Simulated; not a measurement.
# Relaxation around Si on the P site in AlP

Si on the P site in AlP, a crystal with space group F4̄3m: charge state +1, in a supercell of 54 atoms whose total spin moment was set to 2 μB. The atoms were relaxed with r²SCAN.

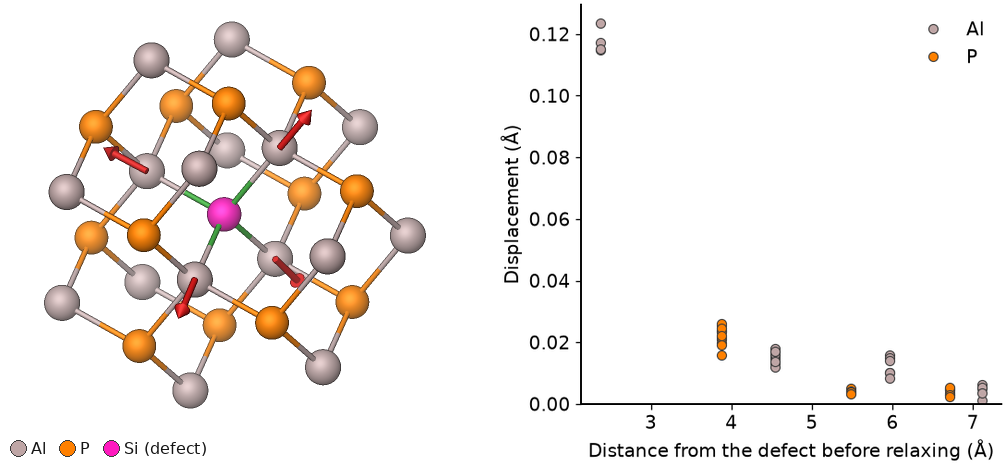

Left: the surroundings of the defect before relaxing, with arrows 12 times as long as the displacements. Right: how far each other atom moves.

The nearest neighbours of the Si atom are four Al. Their distance from it grows from 2.37 to 2.49 Å on average. The largest displacement of another atom is 0.12 Å; beyond 5.8 Å, half the shortest distance between a defect and its periodic image, no atom moves by more than 0.02 Å.

Measured cost: 7.7 min on 4 threads of Arm Neoverse V2, shared host (relaxation of atoms, r2SCAN, spin-polarised, Al27SiP26, 54 atoms, charge +1, k-mesh 2×2×2, cutoff 500 eV).
